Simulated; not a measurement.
## MgGa8N8: geometry relaxation (part 1 of 2)

System: MgGa8N8 (slab, 17 atoms in the cell).
Method: DFT PBE, scalar-relativistic, plane waves, PAW, PAW set soft_1, no spin polarisation.

The structure derives from an entry of the Crystallography Open Database. The input holds or restrains some coordinates. Forces given for the steps count only the free coordinates. Figures and captions count atoms from 1; the log counts them from 0 in places.

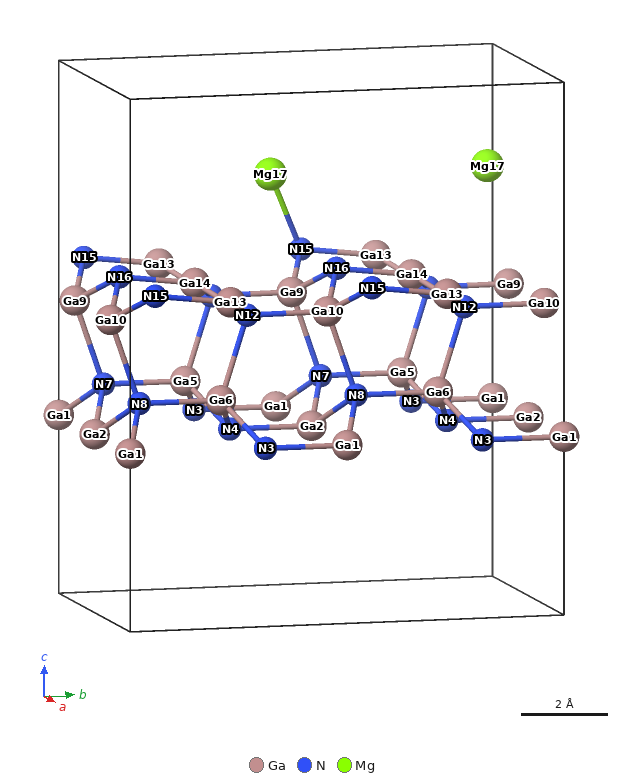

*The input geometry (ball-and-stick view of the 1 × 2 repeat of the cell, with the vacuum cut short, seen slightly off an axis; atoms are numbered from 1 in the order of the input). An atom can appear more than once, as a periodic image.*

Input file
```yaml
crystal:
  lattice:
    - [6.4373054514, 0.0, 0.0]
    - [0.0, 5.2434880734, 0.0]
    - [0.0, 0.0, 19.19107783]
  atoms:
    - { symbol: Ga, position: [0.0, 0.0008659249, 0.2084301901] }
    - { symbol: Ga, position: [0.5, 0.0008659249, 0.2084301901] }
    - { symbol: "N", position: [0.0, 0.6241340751, 0.2084301901] }
    - { symbol: "N", position: [0.5, 0.6241340751, 0.2084301901] }
    - { symbol: Ga, position: [0.25, 0.5008659249, 0.2568456578] }
    - { symbol: Ga, position: [0.75, 0.5008659249, 0.2568456578] }
    - { symbol: "N", position: [0.25, 0.1241340751, 0.2568456578] }
    - { symbol: "N", position: [0.75, 0.1241340751, 0.2568456578] }
    - { symbol: Ga, position: [0.25, 0.9918618155, 0.3610150163] }
    - { symbol: Ga, position: [0.75, 0.9918618155, 0.3610150163] }
    - { symbol: "N", position: [0.25, 0.6214454683, 0.3602829984] }
    - { symbol: "N", position: [0.75, 0.6214454683, 0.3602829984] }
    - { symbol: Ga, position: [0.0, 0.4623164214, 0.3897090821] }
    - { symbol: Ga, position: [0.5, 0.4623164214, 0.3897090821] }
    - { symbol: "N", position: [0.0, 0.115521964, 0.4007632035] }
    - { symbol: "N", position: [0.5, 0.115521964, 0.4007632035] }
    - { symbol: Mg, position: [0.0833333333, 0.9488552974, 0.4985471118] }
basis:
  ecutwfc: 420
kpoints:
  mp_grid: { grid: [4, 5, 1] }
hamiltonian:
  xc: pbe
  pseudopotentials: { kind: paw, paw: { folder: soft_1 } }
scf:
  occupations: { method: gaussian, width: 0.05 }
output:
  forces: true
  eigenvalues: true
  write_density: true
  write_potential: true
  elf: true
  volumetric_format: npy
relax:
  adjacent_minimum: "off"
  f_tol: 0.025
  max_steps: 16
  constraints:
    - { sites: [0, 1, 2, 3, 4, 5, 6, 7, 8, 9, 10, 11, 12, 13, 14, 15] }
    - { sites: [16], fix: xy }
efield:
  axis: 3
  dipole_correction: true
  ramp_width: 0.04
```

Hardware: 4 threads of Arm Neoverse N1, 98 GiB of memory available, shared host.

Launch command:
```bash
dft run input.yaml --threads 4 --pin off --max-ram 12288MiB --backend cpu --events-out ev --progress --plain --runs-dir out
```

The program's output
```
Engine: dft, aarch64-unknown-linux-gnu
Pseudopotentials: kind: paw
Pseudopotential: Ga, paw, valence charge 13, recommended cutoff 420 eV (normal), [file]
Pseudopotential: N, paw, valence charge 5, recommended cutoff 420 eV (normal), [file]
Pseudopotential: Mg, paw, valence charge 10, recommended cutoff 420 eV (normal), [file]
Functional definition: PBE
  parameter kappa = 0.804
  parameter beta = 0.06672455060314922
  exchange = pbe_x(kappa = kappa, mu = beta*pi^2/3)
  correlation = pbe_c(beta = beta)
Crystal: 17 atoms, lattice volume = 647.774 Å³
Basis set: ecut = 420 eV, 12697 PW (Γ), exchange–correlation on 90×72×270 points (8 copies of the dense FFT grid, shifted against one another)
Bands: 94, of which v1, the nominal top of the filled ones, is band 77 counted from 1 (76 counted from 0)
Symmetry: 1 space group operations
Space group: P1 (ITA 1), of the structure as read, at distance tolerance 8.7e-5 Å
k-points: 11 of 20 (time reversal used)
Non-local potential: Ga, projectors of the file, l = 0: 2, l = 1: 2, l = 2: 3, l = 3: 1
Non-local potential: N, projectors of the file, l = 0: 2, l = 1: 2, l = 2: 1
Non-local potential: Mg, projectors of the file, l = 0: 3, l = 1: 2, l = 2: 1
PAW form: soft (Blöchl's): semilocal exchange-correlation on the pseudo side does not see the compensation charge
PAW one-centre angular grid: Ga, 590 points (default); XC on 64 Gauss nodes
PAW one-centre angular grid: N, 110 points (default); XC on 64 Gauss nodes
PAW one-centre angular grid: Mg, 110 points (default); XC on 64 Gauss nodes
Initial density: superposition of atomic densities (neutral atoms: chi_scale 0, normalization atom)
Initial wavefunctions: pseudopotential atomic-orbital guess
Functional: x = pbe(κ = 0.804, μ = 0.2195149727645171), c = pbe(β = 0.06672455060314922)
SCF iter   1: F=—  HF=-35279.949746 eV  |F-HF|=—  |Δ(HF+E_count)|=         —  Δρ=9.34e-2  dr2=8.71e1  ethr=3.10e-3  p=-0.000 e·Å  D=-3.56e-7 V/Å  ΔV_dip=0.00 eV  dr2_dipole=5.03e0  V_vac-E_F(+/−)=5.79/5.79 eV  ⟨swp⟩=6.6  Hψ=4305  notcnv=0  defer=34
efield: sawtooth ramp at fractional position 0.8335 (placed from the atoms, in the widest stretch of the axis that holds none; the zero of the levels goes with the place), width 0.0400; the density the first Hamiltonian is built on has a dipole p = -0.000 e·Å; the dipole correction subtracts the counter field D = -3.56e-7 V/Å, which shifts the + side's vacuum level by +0.00 eV against the − side's; the planar-averaged density in the ramp window peaks in size at 4.9e-6 e/Å³
preconditioner: auto → LDOS  [insulator: Δε(μ)=0.115 eV  Ē_g=15.061 eV  σ=0.050 eV  W_gap=0.90  n_scr=102 (ndim 8)  ℏωp=17.6 eV  f_vac=0.585  D(μ)=2.96/eV (n_scr^D=4)  ε∞_Penn≈2.4  β→1.0]
SCF iter   2: F=—  HF=-35272.386222 eV  |F-HF|=—  |Δ(HF+E_count)|=    7.56e0  Δρ=8.49e-2  dr2=5.75e1  ethr=3.10e-3  p=0.682 e·Å  D=1.91e-1 V/Å  ΔV_dip=-3.66 eV  dr2_dipole=6.73e0  V_vac-E_F(+/−)=1.81/5.47 eV  ⟨swp⟩=5.0  Hψ=2649  notcnv=0  defer=115
SCF iter   3: F=—  HF=-35259.771658 eV  |F-HF|=—  |Δ(HF+E_count)|=    1.26e1  Δρ=1.52e-2  dr2=2.23e0  ethr=3.10e-3  p=0.004 e·Å  D=1.25e-3 V/Å  ΔV_dip=-0.02 eV  dr2_dipole=2.06e-2  V_vac-E_F(+/−)=4.25/4.27 eV  ⟨swp⟩=3.2  Hψ=2255  notcnv=0  defer=142
SCF iter   4: F=—  HF=-35259.395270 eV  |F-HF|=—  |Δ(HF+E_count)|=   3.76e-1  Δρ=8.26e-3  dr2=5.74e-1  ethr=1.45e-3  p=0.084 e·Å  D=2.35e-2 V/Å  ΔV_dip=-0.45 eV  dr2_dipole=1.90e-2  V_vac-E_F(+/−)=4.00/4.45 eV  ⟨swp⟩=2.9  Hψ=2006  notcnv=0  defer=140
SCF iter   5: F=—  HF=-35259.311050 eV  |F-HF|=—  |Δ(HF+E_count)|=   8.42e-2  Δρ=3.27e-3  dr2=1.29e-1  ethr=3.73e-4  p=0.060 e·Å  D=1.68e-2 V/Å  ΔV_dip=-0.32 eV  dr2_dipole=2.04e-2  V_vac-E_F(+/−)=3.95/4.27 eV  ⟨swp⟩=3.1  Hψ=1727  notcnv=0  defer=140
SCF iter   6: F=—  HF=-35259.296774 eV  |F-HF|=—  |Δ(HF+E_count)|=   1.43e-2  Δρ=1.41e-3  dr2=1.77e-2  ethr=8.38e-5  p=0.035 e·Å  D=9.87e-3 V/Å  ΔV_dip=-0.19 eV  dr2_dipole=2.57e-4  V_vac-E_F(+/−)=3.93/4.12 eV  ⟨swp⟩=2.2  Hψ=1452  notcnv=0  defer=139
SCF iter   7: F=—  HF=-35259.295251 eV  |F-HF|=—  |Δ(HF+E_count)|=   1.52e-3  Δρ=5.17e-4  dr2=2.83e-3  ethr=1.15e-5  p=0.030 e·Å  D=8.51e-3 V/Å  ΔV_dip=-0.16 eV  dr2_dipole=2.49e-4  V_vac-E_F(+/−)=3.92/4.08 eV  ⟨swp⟩=2.0  Hψ=1198  notcnv=0  defer=139
SCF iter   8: F=—  HF=-35259.295303 eV  |F-HF|=—  |Δ(HF+E_count)|=   5.26e-5  Δρ=2.05e-4  dr2=4.84e-4  ethr=1.84e-6  p=0.029 e·Å  D=8.00e-3 V/Å  ΔV_dip=-0.15 eV  dr2_dipole=3.49e-5  V_vac-E_F(+/−)=3.91/4.07 eV  ⟨swp⟩=2.0  Hψ=1622  notcnv=0  defer=139
SCF iter   9: F=—  HF=-35259.295379 eV  |F-HF|=—  |Δ(HF+E_count)|=   7.54e-5  Δρ=7.39e-5  dr2=6.23e-5  ethr=3.15e-7  p=0.028 e·Å  D=7.74e-3 V/Å  ΔV_dip=-0.15 eV  dr2_dipole=1.77e-6  V_vac-E_F(+/−)=3.90/4.05 eV  ⟨swp⟩=2.0  Hψ=1323  notcnv=0  defer=139
SCF iter  10: F=-35259.295412 eV  HF=-35259.295414 eV  |F-HF|=1.83e-6  |Δ(HF+E_count)|=   3.49e-5  Δρ=4.08e-5  dr2=1.45e-5  ethr=1.01e-8  p=0.028 e·Å  D=7.73e-3 V/Å  ΔV_dip=-0.15 eV  dr2_dipole=1.09e-8  V_vac-E_F(+/−)=3.90/4.05 eV  ⟨swp⟩=27.6  Hψ=13348  notcnv=0
SCF 1 converged in 10 iterations: F = -35259.295412 eV  dr2 = 1.45e-5
  greatest PAW one-centre occupation: 1.000 electrons in one spin orbital (limit 2), on the Mg atom at site 16 (counted from 0), in its partial waves of l = 0
relax step   1: F+E_penalty+E_count = -35259.29541187 eV  Δ(F+E_penalty+E_count) = +0.000e0 eV  max|allowed force component| = 1.928e-1 eV/Å  Δτ_max = 0.0000 Å  (10 SCF iters, dr2 threshold 1.56e-5 eV, accepted)
Initial density: handed on by an earlier stage of this run
Initial wavefunctions: those handed on with the density
iter 1 solved again at ethr=1.63e-7 eV; its pass at ethr=3.10e-3 eV (dr2=2.50e-4 eV) is discarded
SCF iter   1: F=—  HF=-35259.298361 eV  |F-HF|=—  |Δ(HF+E_count)|=         —  Δρ=1.97e-4  dr2=2.61e-4  ethr=1.63e-7  p=0.028 e·Å  D=7.73e-3 V/Å  ΔV_dip=-0.15 eV  dr2_dipole=2.67e-6  V_vac-E_F(+/−)=3.90/4.05 eV  ⟨swp⟩=3.7  Hψ=3491  notcnv=0  defer=140
efield: sawtooth ramp at fractional position 0.8335 (handed on by an earlier solve), width 0.0400; the density the first Hamiltonian is built on has a dipole p = 0.028 e·Å; the dipole correction subtracts the counter field D = 7.73e-3 V/Å, which shifts the + side's vacuum level by -0.15 eV against the − side's; the planar-averaged density in the ramp window peaks in size at 6.2e-6 e/Å³
preconditioner: auto → Resta (q_TF=auto, 2.147 Å⁻¹)  ε∞=2.4  [insulator: Δε(μ)=0.202 eV  Ē_g=14.743 eV  σ=0.050 eV  W_gap=1.00  n_scr=102 (ndim 8)  ℏωp=17.6 eV  f_vac=0.598  D(μ)=0.05/eV (n_scr^D=0)  ε∞_Penn≈2.4  vacuum switching on, ρ_ref=1.6e-2 e/Å³]
SCF iter   2: F=—  HF=-35259.298326 eV  |F-HF|=—  |Δ(HF+E_count)|=   3.46e-5  Δρ=9.26e-5  dr2=6.01e-5  ethr=1.63e-7  p=0.026 e·Å  D=7.40e-3 V/Å  ΔV_dip=-0.14 eV  dr2_dipole=4.22e-6  V_vac-E_F(+/−)=3.91/4.05 eV  ⟨swp⟩=2.0  Hψ=1696  notcnv=0  defer=140
SCF iter   3: F=—  HF=-35259.298325 eV  |F-HF|=—  |Δ(HF+E_count)|=   1.31e-6  Δρ=5.32e-5  dr2=3.68e-5  ethr=3.90e-8  p=0.028 e·Å  D=7.78e-3 V/Å  ΔV_dip=-0.15 eV  dr2_dipole=1.25e-5  V_vac-E_F(+/−)=3.90/4.05 eV  ⟨swp⟩=2.1  Hψ=1691  notcnv=0  defer=140
SCF iter   4: F=—  HF=-35259.298327 eV  |F-HF|=—  |Δ(HF+E_count)|=   2.51e-6  Δρ=3.38e-5  dr2=3.92e-5  ethr=2.39e-8  p=0.026 e·Å  D=7.32e-3 V/Å  ΔV_dip=-0.14 eV  dr2_dipole=2.20e-5  V_vac-E_F(+/−)=3.91/4.05 eV  ⟨swp⟩=2.0  Hψ=1103  notcnv=0  defer=140
SCF iter   5: F=-35259.298323 eV  HF=-35259.298324 eV  |F-HF|=1.28e-6  |Δ(HF+E_count)|=   3.62e-6  Δρ=1.34e-5  dr2=2.08e-6  ethr=1.51e-9  p=0.027 e·Å  D=7.56e-3 V/Å  ΔV_dip=-0.15 eV  dr2_dipole=6.30e-7  V_vac-E_F(+/−)=3.90/4.05 eV  ⟨swp⟩=17.7  Hψ=9972  notcnv=0
SCF 2 converged in 5 iterations: F = -35259.298323 eV  dr2 = 2.08e-6
relax step   2: F+E_penalty+E_count = -35259.29832257 eV  Δ(F+E_penalty+E_count) = -2.911e-3 eV  max|allowed force component| = 1.096e-1 eV/Å  Δτ_max = 0.0193 Å  (5 SCF iters, dr2 threshold 2.32e-6 eV, accepted)
SCF iter   1: F=—  HF=-35259.299865 eV  |F-HF|=—  |Δ(HF+E_count)|=         —  Δρ=2.59e-4  dr2=4.50e-4  ethr=3.19e-6  p=0.027 e·Å  D=7.56e-3 V/Å  ΔV_dip=-0.15 eV  dr2_dipole=6.43e-7  V_vac-E_F(+/−)=3.91/4.06 eV  ⟨swp⟩=3.9  Hψ=2347  notcnv=0  defer=141
efield: sawtooth ramp at fractional position 0.8335 (handed on by an earlier solve), width 0.0400; the density the first Hamiltonian is built on has a dipole p = 0.027 e·Å; the dipole correction subtracts the counter field D = 7.56e-3 V/Å, which shifts the + side's vacuum level by -0.15 eV against the − side's; the planar-averaged density in the ramp window peaks in size at 5.6e-6 e/Å³
preconditioner: auto → Resta (q_TF=auto, 2.147 Å⁻¹)  ε∞=2.4  [insulator: Δε(μ)=0.203 eV  Ē_g=14.737 eV  σ=0.050 eV  W_gap=1.00  n_scr=102 (ndim 8)  ℏωp=17.6 eV  f_vac=0.598  D(μ)=0.05/eV (n_scr^D=0)  ε∞_Penn≈2.4  vacuum switching on, ρ_ref=1.6e-2 e/Å³]
SCF iter   2: F=—  HF=-35259.299850 eV  |F-HF|=—  |Δ(HF+E_count)|=   1.47e-5  Δρ=1.24e-4  dr2=1.67e-4  ethr=2.92e-7  p=0.027 e·Å  D=7.65e-3 V/Å  ΔV_dip=-0.15 eV  dr2_dipole=4.07e-5  V_vac-E_F(+/−)=3.91/4.06 eV  ⟨swp⟩=2.0  Hψ=1990  notcnv=0  defer=141
SCF iter   3: F=—  HF=-35259.299862 eV  |F-HF|=—  |Δ(HF+E_count)|=   1.14e-5  Δρ=9.17e-5  dr2=2.49e-4  ethr=1.08e-7  p=0.024 e·Å  D=6.61e-3 V/Å  ΔV_dip=-0.13 eV  dr2_dipole=1.34e-4  V_vac-E_F(+/−)=3.92/4.05 eV  ⟨swp⟩=2.0  Hψ=1685  notcnv=0  defer=141
SCF iter   4: F=—  HF=-35259.299838 eV  |F-HF|=—  |Δ(HF+E_count)|=   2.34e-5  Δρ=4.28e-5  dr2=3.03e-5  ethr=1.08e-7  p=0.027 e·Å  D=7.49e-3 V/Å  ΔV_dip=-0.14 eV  dr2_dipole=1.28e-5  V_vac-E_F(+/−)=3.91/4.06 eV  ⟨swp⟩=2.0  Hψ=1091  notcnv=0  defer=141
SCF iter   5: F=—  HF=-35259.299837 eV  |F-HF|=—  |Δ(HF+E_count)|=   8.09e-7  Δρ=1.69e-5  dr2=1.97e-6  ethr=1.97e-8  p=0.026 e·Å  D=7.28e-3 V/Å  ΔV_dip=-0.14 eV  dr2_dipole=3.18e-10  V_vac-E_F(+/−)=3.92/4.06 eV  ⟨swp⟩=2.0  Hψ=1061  notcnv=0  defer=141
SCF iter   6: F=—  HF=-35259.299838 eV  |F-HF|=—  |Δ(HF+E_count)|=   9.14e-7  Δρ=9.79e-6  dr2=8.09e-7  ethr=4.87e-10  p=0.026 e·Å  D=7.29e-3 V/Å  ΔV_dip=-0.14 eV  dr2_dipole=1.49e-8  V_vac-E_F(+/−)=3.92/4.06 eV  ⟨swp⟩=19.5  Hψ=10262  notcnv=0
SCF iter   7: F=-35259.299838 eV  HF=-35259.299838 eV  |F-HF|=1.17e-8  |Δ(HF+E_count)|=   5.44e-9  Δρ=2.57e-6  dr2=6.37e-8  ethr=4.87e-10  p=0.026 e·Å  D=7.29e-3 V/Å  ΔV_dip=-0.14 eV  dr2_dipole=1.12e-8  V_vac-E_F(+/−)=3.92/4.06 eV  ⟨swp⟩=11.1  Hψ=8338  notcnv=0
SCF 3 converged in 7 iterations: F = -35259.299838 eV  dr2 = 6.37e-8
relax step   3: F+E_penalty+E_count = -35259.29983825 eV  Δ(F+E_penalty+E_count) = -1.516e-3 eV  max|allowed force component| = 6.911e-3 eV/Å  Δτ_max = 0.0264 Å  (7 SCF iters, dr2 threshold 7.51e-7 eV, accepted)
iter 1 solved again at ethr=4.22e-11 eV; its pass at ethr=3.10e-3 eV (dr2=6.50e-8 eV) is discarded
SCF iter   1: F=—  HF=-35259.299837 eV  |F-HF|=—  |Δ(HF+E_count)|=         —  Δρ=2.70e-6  dr2=6.51e-8  ethr=4.22e-11  p=0.026 e·Å  D=7.29e-3 V/Å  ΔV_dip=-0.14 eV  dr2_dipole=1.18e-8  V_vac-E_F(+/−)=3.92/4.06 eV  ⟨swp⟩=1.0  Hψ=2486  notcnv=0
efield: sawtooth ramp at fractional position 0.8335 (handed on by an earlier solve), width 0.0400; the density the first Hamiltonian is built on has a dipole p = 0.026 e·Å; the dipole correction subtracts the counter field D = 7.29e-3 V/Å, which shifts the + side's vacuum level by -0.14 eV against the − side's; the planar-averaged density in the ramp window peaks in size at 5.7e-6 e/Å³
preconditioner: auto → Resta (q_TF=auto, 2.147 Å⁻¹)  ε∞=2.4  [insulator: Δε(μ)=0.205 eV  Ē_g=14.734 eV  σ=0.050 eV  W_gap=1.00  n_scr=102 (ndim 8)  ℏωp=17.6 eV  f_vac=0.598  D(μ)=0.05/eV (n_scr^D=0)  ε∞_Penn≈2.4  vacuum switching on, ρ_ref=1.6e-2 e/Å³]
SCF iter   2: F=—  HF=-35259.299838 eV  |F-HF|=—  |Δ(HF+E_count)|=   1.34e-6  Δρ=1.76e-6  dr2=1.04e-7  ethr=4.22e-11  p=0.026 e·Å  D=7.27e-3 V/Å  ΔV_dip=-0.14 eV  dr2_dipole=4.87e-8  V_vac-E_F(+/−)=3.92/4.05 eV  ⟨swp⟩=10.9  Hψ=7691  notcnv=0
SCF iter   3: F=-35259.299838 eV  HF=-35259.299838 eV  |F-HF|=6.77e-8  |Δ(HF+E_count)|=  5.82e-11  Δρ=1.30e-6  dr2=5.46e-8  ethr=4.22e-11  p=0.026 e·Å  D=7.29e-3 V/Å  ΔV_dip=-0.14 eV  dr2_dipole=3.09e-8  V_vac-E_F(+/−)=3.92/4.06 eV  ⟨swp⟩=8.0  Hψ=6986  notcnv=0
SCF 4 converged in 3 iterations: F = -35259.299838 eV  dr2 = 5.46e-8
relax step   4: F+E_penalty+E_count = -35259.29983821 eV  Δ(F+E_penalty+E_count) = +3.408e-8 eV  max|allowed force component| = 6.931e-3 eV/Å  Δτ_max = 0.0000 Å  (3 SCF iters, accepted)
```

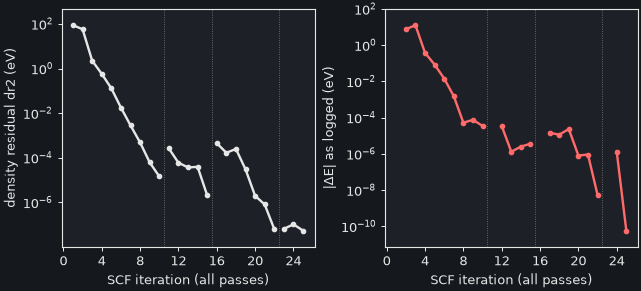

*Convergence of the self-consistent field: density residual dr2 and size of the energy change against the SCF iteration. The dotted lines part the SCF passes of the relaxation: geometry steps, rejected trials and re-solves on a re-selected basis.*

The passes take 10, 5, 7 and 3 iterations.

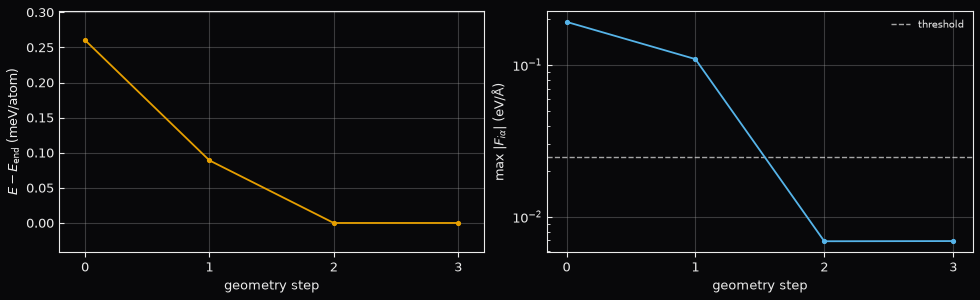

*Progress of the restrained relaxation, step by step (the first geometry is step 0 here and step 1 in the log).*

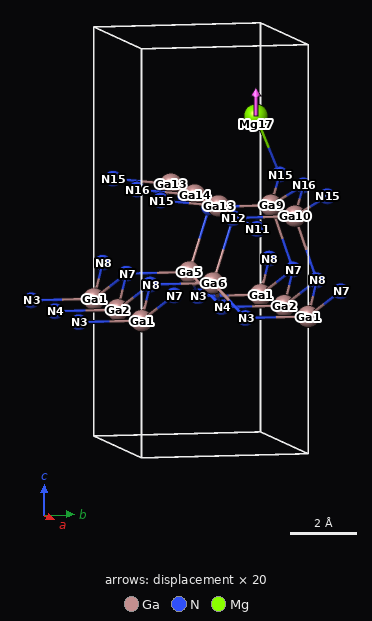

*The starting structure with the displacements as pink arrows, magnified 20 times (ball-and-stick view of the cell of the calculation, with the vacuum cut short, with bonded neighbours outside it, seen slightly off an axis).*

The atom that moves furthest is Mg17 (0.046 Å). Ga and N stay in place. The cell doesn't change. Distances before and after: N15–Mg17 2.138 → 2.179 Å. The energy falls by 0.3 meV per atom in 3 geometry steps. The largest force component goes from 0.19 to 0.0069 eV/Å. (Atoms are counted from 1 in the order of the input.)

The PBE relaxation behind this (17 atoms in its input) took 3.2 min (wall time) on 4 threads of Arm Neoverse N1. The machine was shared with other jobs. The program was a development build.
